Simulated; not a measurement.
# CaMn2Bi2: parallel and opposed starts

A self-consistent run ends on one state, which hangs on the start. Several orders of CaMn2Bi2 are therefore started and their energies compared.

Calculated with an electronic-structure code; PBEsol; plane-wave spin-polarised DFT, collinear, default PAW files, self-consistent single point.

The experiments to compare with:

For CaMn2Bi2, trigonal CaAl2Si2-type (bulk crystal), “Metallic behavior induced by potassium doping of the trigonal antiferromagnetic insulator EuMn2As2” (2016, arxiv:1606.03969) quotes earlier work: moment (ordered moment per Mn) 3.85 μB [literature value compiled in a comparison table].

In doubt: warnings of the run leave room for a lower electronic state (steps 2, 4, 5), so energies may not be the lowest and differences between runs may mislead.

### 1. The starting structure

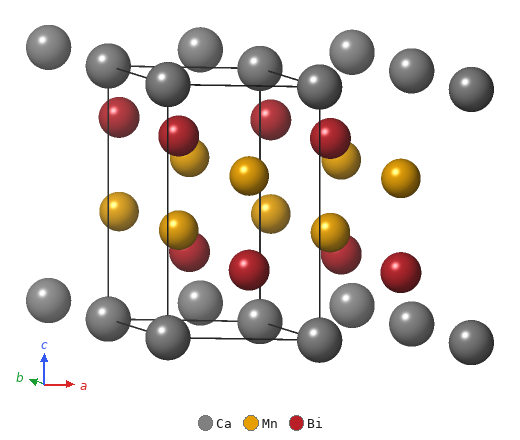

Start, viewed slightly off an axis; calcium grey, manganese orange, bismuth red. 2×2×1 cells are drawn. Some periodic images of atoms are drawn too.

### 2. Order 1, typed as ferro ++

The first start has every moment pointing the same way.

Input file input.yaml:

```yaml
crystal:
  lattice:
    - [4.6263818529, 0.0, 0.0]
    - [-2.3131909265, 4.0065642123, 0.0]
    - [0.0, 0.0, 7.728792]
  atoms:
    - { symbol: Ca, position: [0.0, 0.0, 0.0] }
    - { symbol: Mn, position: [0.66666667, 0.33333333, 0.620735], spin: 3.5 }
    - { symbol: Mn, position: [0.33333333, 0.66666667, 0.379265], spin: 3.5 }
    - { symbol: Bi, position: [0.66666667, 0.33333333, 0.248809] }
    - { symbol: Bi, position: [0.33333333, 0.66666667, 0.751191] }
magnetization:
  spin_polarized: true
kpoints:
  mp_grid: { grid: [12, 12, 6] }
hamiltonian:
  xc: pbesol
scf:
  occupations: { method: fermi_dirac, width: 0.15 }
checkpoint:
  write: ground.run
  compress: false
  write_wavefunctions: false
  write_every: 100000
```

Started as:

```console
dft run input.yaml --threads 4 --pin off --max-ram 15360MiB --backend cpu --events-out ev --progress --plain --runs-dir out
```

Numbers of over 12 decimals in the logs are rounded to 6 here.

The program printed:

```text
band count auto-derived: 48 (N_el = 70.0; filled up to band 35; 47 by the electrons, moments and atoms)
Engine: dft, aarch64-unknown-linux-gnu
Pseudopotentials: kind: paw
Pseudopotential: Ca, paw, valence charge 10, recommended cutoff 420 eV (normal), Ca.paw
Pseudopotential: Mn, paw, valence charge 15, recommended cutoff 420 eV (normal), Mn.paw
Pseudopotential: Bi, paw, valence charge 15, recommended cutoff 420 eV (normal), Bi.paw
Functional definition: PBEsol
  exchange = pbesol_x
  correlation = pbesol_c
Crystal: 5 atoms, lattice volume = 143.260 Å³
Basis set: ecut = 420 eV, 2791 PW (Γ)
Bands: 48, of which v1, the nominal top of the filled ones, is band 35 counted from 1 (34 counted from 0)
Symmetry: 12 space group operations
Space group: P-3m1 (ITA 164), of the structure as read, at distance tolerance 5.2e-5 Å
Magnetic group: BNS 164.85 (UNI 1315), of the structure as read, at distance tolerance 5.2e-5 Å
k-points: 100 of 864
Non-local potential: Ca, projectors of the file, l = 0: 3, l = 1: 2, l = 2: 2
Non-local potential: Mn, projectors of the file, l = 0: 3, l = 1: 2, l = 2: 3, l = 3: 1
Non-local potential: Bi, projectors of the file, l = 0: 2, l = 1: 2, l = 2: 2, l = 3: 2
PAW form: soft (Blöchl's): semilocal exchange-correlation on the pseudo side does not see the compensation charge
PAW frozen core: Ca, regenerated for the run's functional, and the local potential with it (the file was generated under x = pbe(κ = 0.804, μ = 0.219515), c = pbe(β = 0.066725))
PAW frozen core: Mn, regenerated for the run's functional, and the local potential with it (the file was generated under x = pbe(κ = 0.804, μ = 0.219515), c = pbe(β = 0.066725))
PAW frozen core: Bi, regenerated for the run's functional, and the local potential with it (the file was generated under x = pbe(κ = 0.804, μ = 0.219515), c = pbe(β = 0.066725))
PAW one-centre angular grid: Ca, 110 points (default); XC on 64 Gauss nodes
PAW one-centre angular grid: Mn, 590 points (default); XC on 64 Gauss nodes
PAW one-centre angular grid: Bi, 590 points (default); XC on 64 Gauss nodes
Initial density: superposition of atomic densities (chi_scale 0.1, normalization cell, long waves kept (reshape's long-wave potential 0.06 eV rms))
Starting moments: Σ|m| = 7 μB on 2 of 5 sites
Initial wavefunctions: pseudopotential atomic-orbital guess
Functional: x = pbesol(κ = 0.804, μ = 0.123457), c = pbesol(β = 0.046)
SCF iter   1: F=—  HF=-34015.250611 eV  |F-HF|=—  |Δ(HF+E_count)|=         —  Δρ=6.04e-2 (↑6.04e-2 ↓3.25e-2)  dr2=5.81e0  dr2_m=2.33e0  M=8.858 μB ∫|m|=8.992 μB  β_m=0.30  ethr=3.10e-3  ⟨swp⟩=10.9  Hψ=46930  notcnv=0
Mixer restart at iter 1: flushing history
preconditioner: auto → Kerker (q_TF=auto, 2.421 Å⁻¹)  [metal: Δε(μ)=0.010 eV  Ē_g=13.057 eV  σ=0.150 eV  W_gap=0.02  n_scr=34 (ndim 8)  ℏωp=21.0 eV  f_vac=0.005  D(μ)=4.02/eV (n_scr^D=22)]
spin=Collinear: Kerker preconditioning applied to the charge; magnetization (m = ρ↑ − ρ↓) channel mixes plain (no charge-response kernel on spin).
SCF iter   2: F=—  HF=-34014.838943 eV  |F-HF|=—  |Δ(HF+E_count)|=   4.12e-1  Δρ=3.63e-2 (↑3.63e-2 ↓2.27e-2)  dr2=2.47e0  dr2_m=9.38e-1  M=8.842 μB ∫|m|=8.977 μB  β_m=0.54  ethr=3.10e-3  ⟨swp⟩=3.2  Hψ=17427  notcnv=0  defer=1
SCF iter   3: F=—  HF=-34014.661814 eV  |F-HF|=—  |Δ(HF+E_count)|=   1.77e-1  Δρ=6.55e-3 (↑6.55e-3 ↓3.68e-3)  dr2=2.05e-1  dr2_m=1.15e-2  M=8.812 μB ∫|m|=8.984 μB  β_m=0.58  ethr=3.10e-3  ⟨swp⟩=4.3  Hψ=18995  notcnv=0
SCF iter   4: F=—  HF=-34014.660785 eV  |F-HF|=—  |Δ(HF+E_count)|=   1.03e-3  Δρ=3.07e-3 (↑3.07e-3 ↓2.03e-3)  dr2=4.30e-2  dr2_m=2.85e-3  M=8.828 μB ∫|m|=9.016 μB  β_m=0.76  ethr=2.93e-4  ⟨swp⟩=2.0  Hψ=15086  notcnv=0
SCF iter   5: F=—  HF=-34014.651355 eV  |F-HF|=—  |Δ(HF+E_count)|=   9.43e-3  Δρ=9.01e-4 (↑9.01e-4 ↓7.48e-4)  dr2=9.17e-3  dr2_m=1.02e-4  M=8.849 μB ∫|m|=9.043 μB  β_m=0.88  ethr=6.14e-5  ⟨swp⟩=2.0  Hψ=13262  notcnv=0
SCF iter   6: F=—  HF=-34014.651083 eV  |F-HF|=—  |Δ(HF+E_count)|=   2.72e-4  Δρ=5.85e-4 (↑3.88e-4 ↓5.85e-4)  dr2=3.65e-3  dr2_m=3.09e-5  M=8.866 μB ∫|m|=9.060 μB  β_m=0.94  ethr=1.31e-5  ⟨swp⟩=1.1  Hψ=9651  notcnv=0
SCF iter   7: F=—  HF=-34014.650962 eV  |F-HF|=—  |Δ(HF+E_count)|=   1.21e-4  Δρ=4.83e-4 (↑1.32e-4 ↓4.83e-4)  dr2=4.90e-4  dr2_m=6.76e-5  M=8.853 μB ∫|m|=9.049 μB  β_m=0.97  ethr=5.22e-6  ⟨swp⟩=2.0  Hψ=11884  notcnv=0
SCF iter   8: F=—  HF=-34014.651024 eV  |F-HF|=—  |Δ(HF+E_count)|=   6.24e-5  Δρ=1.62e-4 (↑6.01e-5 ↓1.62e-4)  dr2=7.84e-5  dr2_m=7.76e-6  M=8.850 μB ∫|m|=9.047 μB  β_m=0.99  ethr=7.00e-7  ⟨swp⟩=2.2  Hψ=12295  notcnv=0
SCF iter   9: F=—  HF=-34014.651031 eV  |F-HF|=—  |Δ(HF+E_count)|=   7.19e-6  Δρ=4.12e-5 (↑2.13e-5 ↓4.12e-5)  dr2=6.46e-6  dr2_m=3.09e-7  M=8.849 μB ∫|m|=9.046 μB  β_m=0.99  ethr=1.12e-7  ⟨swp⟩=2.0  Hψ=12168  notcnv=0
SCF iter  10: F=—  HF=-34014.651034 eV  |F-HF|=—  |Δ(HF+E_count)|=   2.36e-6  Δρ=1.73e-5 (↑1.73e-5 ↓1.04e-5)  dr2=1.27e-6  dr2_m=1.05e-7  M=8.849 μB ∫|m|=9.046 μB  β_m=1.00  ethr=9.23e-9  ⟨swp⟩=2.1  Hψ=12556  notcnv=0
SCF iter  11: F=—  HF=-34014.651034 eV  |F-HF|=—  |Δ(HF+E_count)|=   1.38e-7  Δρ=1.24e-5 (↑6.53e-6 ↓1.24e-5)  dr2=7.48e-7  dr2_m=1.62e-8  M=8.850 μB ∫|m|=9.046 μB  β_m=0.94  ethr=1.82e-9  ⟨swp⟩=2.0  Hψ=14975  notcnv=0
SCF iter  12: F=—  HF=-34014.651034 eV  |F-HF|=—  |Δ(HF+E_count)|=   7.17e-8  Δρ=2.15e-6 (↑2.15e-6 ↓2.04e-6)  dr2=6.11e-8  dr2_m=1.20e-10  M=8.850 μB ∫|m|=9.046 μB  β_m=0.97  ethr=1.07e-9  ⟨swp⟩=1.9  Hψ=11019  notcnv=0
SCF iter  13: F=-34014.651034 eV  HF=-34014.651034 eV  |F-HF|=2.31e-9  |Δ(HF+E_count)|=   4.39e-9  Δρ=8.65e-7 (↑4.07e-7 ↓8.65e-7)  dr2=3.75e-9  dr2_m=1.09e-10  M=8.850 μB ∫|m|=9.046 μB  ethr=8.73e-11  ⟨swp⟩=1.0  Hψ=20717  notcnv=0
SCF 1 converged in 13 iterations: F = -34014.651034 eV  dr2 = 3.75e-9
  greatest PAW one-centre occupation: 1.003 electrons in one spin orbital (limit 2), on the Mn atom at site 2 (counted from 0), in its partial waves of l = 1
WARN: an SCF from antiferromagnetic starting moments (0.00, -4.06, 4.06, 0.00, 0.00 Bohr magnetons, atom by atom) was not made, by what the run has read of turns of its moments that order reads lower: the deck asks for what bars it, or types moments that do (magnetization.spin_polarized, in the input reference, names some of the keys), or the run goes by scf.lower_state_search: light, the default, which as a rule tries one only behind a close that has lost an order of both signs, or on which an open d or half-filled 4f shell of a PAW file has lost a moment that was set nearer to Hund's than to what is left; [rest of the remark cut]
SCF converged after 13 iterations
Magnetization: 8.8495 μB (39.4248 up, 30.5752 down)
Absolute magnetization: 9.0497 μB (∫|ρ↑−ρ↓|, with the PAW one-centre terms)
Spin contamination: 0.2113 ħ² per cell (⟨S²⟩ above its minimum at these occupations)
Per-site moments (μB) at R_I (Å): [(0.050828, 1.357643), (4.094506, 1.177691), (4.094506, 1.177691), (-0.025791, 1.177691), (-0.025791, 1.177691)]
Free energy (F): -34014.651034 eV
Harris-Foulkes:  -34014.651034 eV  (|F-HF|=2.31e-9)
Internal energy: -34014.359250 eV  (E = F + TS)
E sigma→0 (E₀):  -34014.505142 eV
Entropy (-TS):   -0.291783 eV (-58.357 meV/atom)
Fermi energy:    9.035936 eV
--- Per-component energies (eV) ---
  E_band       = -1021.211918
  E_kinetic    = 1483.627103
  E_local      = -9392.049000  (includes V_loc(G=0)·N_el)
  E_nonlocal   = 1689.996207
  E_hartree    = 3595.134885
  E_xc         = -653.128419
  E_vxc        = -737.433546  (∫ρ·V_xc dr)
  E_paw        = -24410.957350  (= ΣΔE_a)
  E_vpaw       = -1255.626267  (= ΣTr[D̂ρ^β])
  E_aug_tail   = -0.000968  (compensation charges beyond the density's cutoff)
  E_ewald      = -6327.619307
  E_core_change = 0.637599  (= ΣΔE_core)
  E_smearing   = -0.291783  (= −TS)
  E_closure    = 0.000000  (closes the sum)
  Σ components = -34014.651034   (vs F -34014.651034, Δ=0.00e0)
```

Wall time 22 s (4 threads of Arm Neoverse V2, shared host); peak memory 1.1 GiB.

Site moment by atom:

```
atom  site moment (μB)
 Ca1              0.05
 Mn2              4.09
 Mn3              4.09
 Bi4             -0.03
 Bi5             -0.03
```

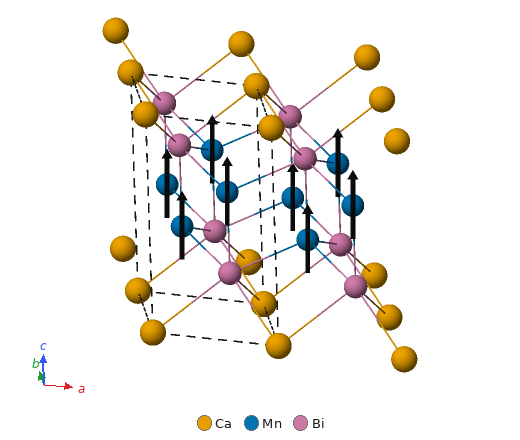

Site moment as arrows, the longest 4.09 μB. Up and down stand for the sign. Arrows give size and sign along the axis of quantisation, drawn up and down the page. Bonds to atoms that aren't drawn are left out. 2×2×1 cells are drawn. Some periodic images of atoms are drawn too.

The run ends ferromagnetic, with moments up to 4.09 μB.

### 3. Run 2 (antiferro +−)

Opposed moments come next; the k mesh has the same density, so that energies compare.

input.yaml, the sections that differ from step 2:

```yaml
crystal:
  lattice:
    - [4.6263818529, 0.0, 0.0]
    - [-2.3131909265, 4.0065642123, 0.0]
    - [0.0, 0.0, 7.728792]
  atoms:
    - { symbol: Ca, position: [0.0, 0.0, 0.0] }
    - { symbol: Mn, position: [0.66666667, 0.33333333, 0.620735], spin: 3.5 }
    - { symbol: Mn, position: [0.33333333, 0.66666667, 0.379265], spin: -3.5 }
    - { symbol: Bi, position: [0.66666667, 0.33333333, 0.248809] }
    - { symbol: Bi, position: [0.33333333, 0.66666667, 0.751191] }
output:
  write_density: true
  write_potential: true
  elf: true
  volumetric_format: npy
# magnetization, kpoints, hamiltonian, scf, checkpoint: as in step 2
```

The program printed:

```text
[...]
Crystal: 5 atoms, lattice volume = 143.260 Å³
Basis set: ecut = 420 eV, 2791 PW (Γ)
Bands: 48, of which v1, the nominal top of the filled ones, is band 35 counted from 1 (34 counted from 0)
Symmetry: 6 space group operations
[...]
k-points: 100 of 864 (time reversal used)
[...]
Starting moments: Σ|m| = 7 μB on 2 of 5 sites
Starting magnetic order: antiferromagnet; an inversion exchanges its spin sublattices: spin-degenerate at every k-point
[...]
SCF iter   1: F=—  HF=-34015.432497 eV  |F-HF|=—  |Δ(HF+E_count)|=         —  Δρ=4.67e-2 (↑4.67e-2 ↓4.67e-2)  dr2=5.11e0  dr2_m=2.15e0  M=-0.001 μB ∫|m|=8.851 μB  β_m=0.30  ethr=3.10e-3  ⟨swp⟩=10.8  Hψ=47666  notcnv=0
[...]
SCF iter  14: F=-34015.037755 eV  HF=-34015.037755 eV  |F-HF|=7.76e-9  |Δ(HF+E_count)|=   1.13e-8  Δρ=1.22e-6 (↑1.10e-6 ↓1.22e-6)  dr2=1.10e-8  dr2_m=1.59e-10  M=0.000 μB ∫|m|=8.949 μB  ethr=4.82e-11  ⟨swp⟩=1.2  Hψ=22870  notcnv=0
SCF 1 converged in 14 iterations: F = -34015.037755 eV  dr2 = 1.10e-8
[...]
SCF converged after 14 iterations
Magnetization: 0.0000 μB (35.0000 up, 35.0000 down)
Absolute magnetization: 8.9525 μB (∫|ρ↑−ρ↓|, with the PAW one-centre terms)
[...]
Per-site moments (μB) at R_I (Å): [(-4.841711751507461e-8, 1.357643), (4.077119, 1.177691), (-4.077118, 1.177691), (0.00595801, 1.177691), (-0.00595825, 1.177691)]
Free energy (F): -34015.037755 eV
[...]
Internal energy: -34014.924998 eV  (E = F + TS)
E sigma→0 (E₀):  -34014.981376 eV
Entropy (-TS):   -0.112757 eV (-22.551 meV/atom)
Fermi energy:    9.071834 eV
[...]
--- Band table (eV; the first three rows and the last of 200) ---
  k-point 0 ↑: bands = [... 31 lower, 7.6683, 8.6568, 9.2470, 9.2470, 9.7657, 9.8604, 9.8604, 10.4352, ... 9 higher]
  k-point 1 ↑: bands = [... 31 lower, 7.6976, 8.2555, 9.1924, 9.1924, 9.8938, 9.8938, 9.8985, 10.6041, ... 9 higher]
  k-point 2 ↑: bands = [... 31 lower, 7.7604, 7.7604, 9.0858, 9.0858, 9.9624, 9.9624, 10.0700, 10.7193, ... 9 higher]
  k-point 99 ↓: bands = [... 31 lower, 6.5241, 6.8535, 7.8069, 7.8436, 9.6202, 9.6421, 9.9570, 10.1345, ... 9 higher]
```

The job ended after 50 s (4 threads; peak memory 1.2 GiB).

Site moment by atom:

```csv
atom,site moment (μB)
Ca1,0.00
Mn2,4.08
Mn3,-4.08
Bi4,0.01
Bi5,-0.01
```

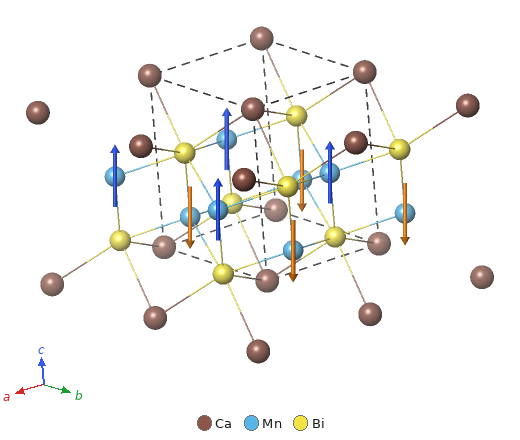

Site moment as arrows, the longest 4.08 μB. Up and down stand for the sign. Arrows give size and sign along the axis of quantisation, drawn up and down the page. The two directions have two colours. Bonds to atoms that aren't drawn are left out. 2×2×1 cells are drawn. Some periodic images of atoms are drawn too.

The run ends antiferromagnetic, with moments up to 4.08 μB, 77.3 meV an atom below the first run in free energy.

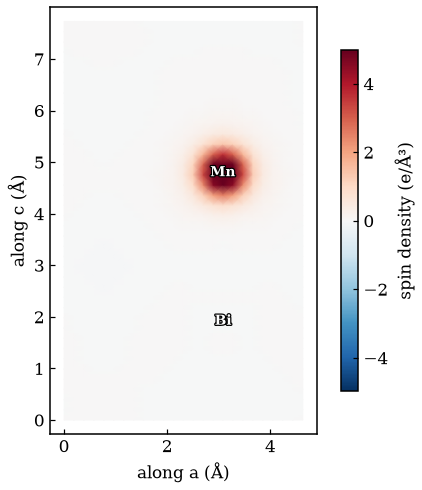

Spin density in the ac plane at fractional y = 0.333, with atoms of Mn and Bi within 0.2 Å of it.

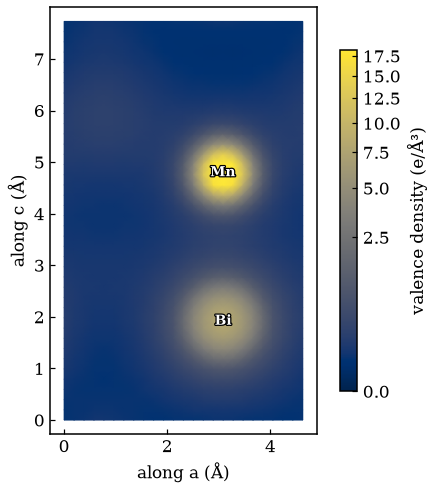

Valence density in the ac plane at fractional y = 0.333, with atoms of Mn and Bi within 0.2 Å of it. It is the smooth field of the valence electrons, not physical close to the nuclei. The colour scale is stretched toward low values.

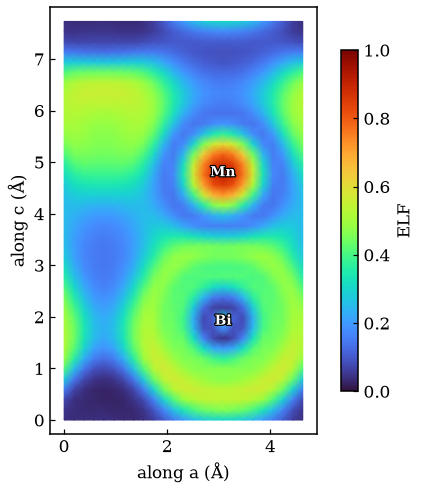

ELF in the ac plane at fractional y = 0.333, with atoms of Mn and Bi within 0.2 Å of it. It is the smooth field of the valence electrons, not physical close to the nuclei.

### 4. Order 3, typed as antiferro q=(0,0,1/2) +−+−

Wavevectors q are in fractions of the reciprocal vectors of the first cell as typed.

This order needs a doubled cell of 10 atoms.

input.yaml, the sections that differ from step 3:

```yaml
crystal:
  lattice:
    - [4.6263818529, 0.0, 0.0]
    - [-2.3131909265, 4.0065642123, 0.0]
    - [0.0, 0.0, 15.457584]
  atoms:
    - { symbol: Ca, position: [0.0, 0.0, 0.0] }
    - { symbol: Ca, position: [0.0, 0.0, 0.5] }
    - { symbol: Mn, position: [0.66666667, 0.33333333, 0.3103675], spin: 3.5 }
    - { symbol: Mn, position: [0.66666667, 0.33333333, 0.8103675], spin: -3.5 }
    - { symbol: Mn, position: [0.33333333, 0.66666667, 0.1896325], spin: 3.5 }
    - { symbol: Mn, position: [0.33333333, 0.66666667, 0.6896325], spin: -3.5 }
    - { symbol: Bi, position: [0.66666667, 0.33333333, 0.1244045] }
    - { symbol: Bi, position: [0.66666667, 0.33333333, 0.6244045] }
    - { symbol: Bi, position: [0.33333333, 0.66666667, 0.3755955] }
    - { symbol: Bi, position: [0.33333333, 0.66666667, 0.8755955] }
kpoints:
  mp_grid: { grid: [12, 12, 3] }
# magnetization, hamiltonian, scf, checkpoint: as in step 3
# output: removed
```

The program printed:

```text
[...]
Crystal: 10 atoms, lattice volume = 286.520 Å³
Basis set: ecut = 420 eV, 5613 PW (Γ)
Bands: 95, of which v1, the nominal top of the filled ones, is band 70 counted from 1 (69 counted from 0)
Symmetry: 12 space group operations
[...]
k-points: 50 of 432
[...]
Starting moments: Σ|m| = 14 μB on 4 of 10 sites
[...]
Free energy (F): -68029.343817 eV
[...]
Internal energy: -68028.794939 eV  (E = F + TS)
E sigma→0 (E₀):  -68029.069378 eV
Entropy (-TS):   -0.548878 eV (-54.888 meV/atom)
Fermi energy:    9.033516 eV
[...]
[key lines of the parts left out:]
SCF converged after 13 iterations
Magnetization: 0.0000 μB (70.0000 up, 70.0000 down)
```

Wall time 35 s (4 threads); peak memory 2 GiB; 2.3 min of CPU time.

Site moment by atom:

```
atom  site moment (μB)
 Ca1              0.00
 Ca2              0.00
 Mn3              4.08
 Mn4             -4.08
 Mn5              4.08
 Mn6             -4.08
 Bi7             -0.03
 Bi8              0.03
 Bi9             -0.03
Bi10              0.03
```

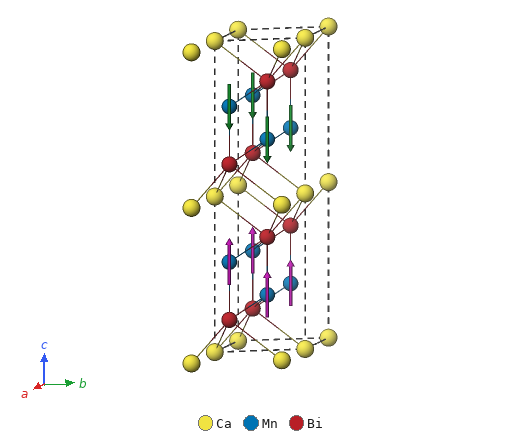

Site moment as arrows, the longest 4.08 μB. Up and down stand for the sign. Arrows give size and sign along the axis of quantisation, drawn up and down the page. The two directions have two colours. Bonds to atoms that aren't drawn are left out. 2×1×1 cells are drawn. Some periodic images of atoms are drawn too.

The run ends antiferromagnetic, with moments up to 4.08 μB, 4.17 meV an atom below the first run in free energy.

### 5. Start 4: antiferro q=(0,1/2,0) +−−+

A self-consistent run from these starting moments shows which magnetic state they lead to.

This order needs a doubled cell of 10 atoms.

This run holds the same structure in another cell (b 4.626 → 9.253 Å, c 15.458 → 7.729 Å).

input.yaml, the sections that differ from step 4:

```yaml
crystal:
  lattice:
    - [4.6263818529, 0.0, 0.0]
    - [-4.626381853, 8.0131284246, 0.0]
    - [0.0, 0.0, 7.728792]
  atoms:
    - { symbol: Ca, position: [0.0, 0.0, 0.0] }
    - { symbol: Ca, position: [0.0, 0.5, 0.0] }
    - { symbol: Mn, position: [0.66666667, 0.166666665, 0.620735], spin: 3.5 }
    - { symbol: Mn, position: [0.66666667, 0.666666665, 0.620735], spin: -3.5 }
    - { symbol: Mn, position: [0.33333333, 0.333333335, 0.379265], spin: -3.5 }
    - { symbol: Mn, position: [0.33333333, 0.833333335, 0.379265], spin: 3.5 }
    - { symbol: Bi, position: [0.66666667, 0.166666665, 0.248809] }
    - { symbol: Bi, position: [0.66666667, 0.666666665, 0.248809] }
    - { symbol: Bi, position: [0.33333333, 0.333333335, 0.751191] }
    - { symbol: Bi, position: [0.33333333, 0.833333335, 0.751191] }
kpoints:
  mp_grid: { grid: [12, 6, 6] }
# magnetization, hamiltonian, scf, checkpoint: as in step 4
```

The program printed:

```text
[...]
Crystal: 10 atoms, lattice volume = 286.520 Å³
Basis set: ecut = 420 eV, 5585 PW (Γ)
Bands: 95, of which v1, the nominal top of the filled ones, is band 70 counted from 1 (69 counted from 0)
Symmetry: 4 space group operations
[...]
k-points: 134 of 432
[...]
Starting moments: Σ|m| = 14 μB on 4 of 10 sites
[...]
Free energy (F): -68029.932065 eV
[...]
Internal energy: -68029.747082 eV  (E = F + TS)
E sigma→0 (E₀):  -68029.839574 eV
Entropy (-TS):   -0.184983 eV (-18.498 meV/atom)
Fermi energy:    8.923389 eV
[...]
[key lines of the parts left out:]
SCF converged after 11 iterations
Magnetization: 0.0000 μB (70.0000 up, 70.0000 down)
```

Elapsed: 84 s, on 4 threads; peak memory 3.9 GiB.

The run ends antiferromagnetic, with moments up to 4.07 μB, 63.0 meV an atom below the first run in free energy.

(Continued in part 2 of 2.)

[Logs and program files are shortened in this print: banners, set-up blocks, solver, clock and traceback lines can be left out without a mark of their own.]

[Logs are printed without paths, hosts, clocks, repeated set-up lines and the standing remarks that a program may print on its own settings, such as how far it seeks lower states.]

[Hosts, paths, dates, database ids (printed as entryN), source tags and the programs' standing remarks are cut or masked in the printed files.]

[Where a cell is said to come from a database of computed structures, the database is the Materials Project.]
